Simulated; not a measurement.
## Si2Ni (Fm-3m): optical mode 2 T1u to Eu pair part against strain, fitted and tested on a withheld row

System: Si2Ni (Fm-3m), 2 Si and 1 Ni in the cell. From the study “Si2Ni (Fm-3m): modes against biaxial strain in the (001) plane”.

Method: DFT PBEsol, scalar-relativistic, plane waves, PAW; PAW set soft_1. Settings shared by all rows: cutoff 420 eV. These are harmonic frequencies at zero temperature: anharmonic shifts, linewidths and thermal expansion are left out. The runs are without spin polarisation, although Ni often carries a moment. The PAW files were made for PBE; the program adapts parts of them to the functional of the run, but their partial waves stay those of PBE, an approximation that was not tested in this session. Only the zone centre was solved, so an instability at another wavevector cannot show here.

Optical modes are counted from below at rest and tracked from member to member by their patterns, and modes that stay within 0.3 cm⁻¹ of each other stand once; the edges not held and the atoms are relaxed in each cell; all runs use 16×16×16 k points and Methfessel-Paxton smearing of 0.2 eV.

The table, with one value held back:

| strain (%) | optical mode 2 T1u to Eu pair part (cm⁻¹) |
| --- | --- |
| -4 | 320.01 |
| -3 | 317.04 |
| -2 | ? |
| -1 | 312.87 |
| 0 | 310.75 |
| 1 | 308.07 |
| 2 | 304.53 |
| 3 | 300.01 |
| 4 | 294.53 |

Fit the rows given and predict the optical mode 2 T1u to Eu pair part at strain = -2 %.

**Law.** A mode that keeps its pattern shifts smoothly with strain, linearly at first; a cubic holds the slope and its change. In symbols, ω = c0 + c1 x + c2 x² + c3 x³, x in %, with optical mode 2 T1u to Eu pair part in cm⁻¹.

**Fit.** Least squares on 8 rows gives c0 = 310.643, c1 = -2.3945, c2 = -0.21691 and c3 = -0.049433.

| strain (%) | computed | fit | computed − fit |
| --- | --- | --- | --- |
| -4 | 320.01 | 319.914 | 0.096 |
| -3 | 317.04 | 317.209 | -0.169 |
| -1 | 312.87 | 312.870 | 0.000 |
| 0 | 310.75 | 310.643 | 0.107 |
| 1 | 308.07 | 307.982 | 0.088 |
| 2 | 304.53 | 304.591 | -0.061 |
| 3 | 300.01 | 300.173 | -0.163 |
| 4 | 294.53 | 294.431 | 0.099 |

At zero strain the mode shifts by -2.39 cm⁻¹, or -0.771 %, for each percent of strain.

**Prediction.** At strain = -2 % the law predicts 314.960 cm⁻¹. The computed value is 314.83 cm⁻¹, 0.130 below the prediction (under 0.1 % of it). The row lies between fitted rows, so this is an interpolation. The miss is about equal to the rms residual of the fit, 0.110.

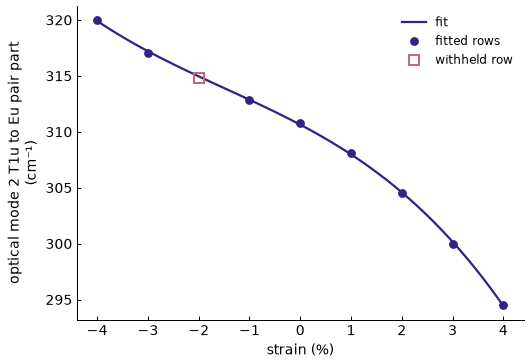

The rows, the fitted law and the withheld row.

Wall times in the study that this comes from, which may hold more runs than are used here (PBEsol, Si2Ni, 3 atoms, cutoff 420 eV), all on 4 threads of Intel Xeon at 2.50GHz (Skylake/Cascade Lake), shared host:

| run | k-mesh | runs | wall time |
| --- | --- | --- | --- |
| cell relaxation | 14×14×14 | 1 | 40 s |
| cell relaxation | 16×16×16 | 9 | 50 to 87 s each |
| DFPT phonons | 16×16×16 | 9 | 1.7 to 3.5 min each |

[Hosts, paths, dates, database ids (printed as entryN), source tags and the programs' standing remarks are cut or masked in the printed files.]
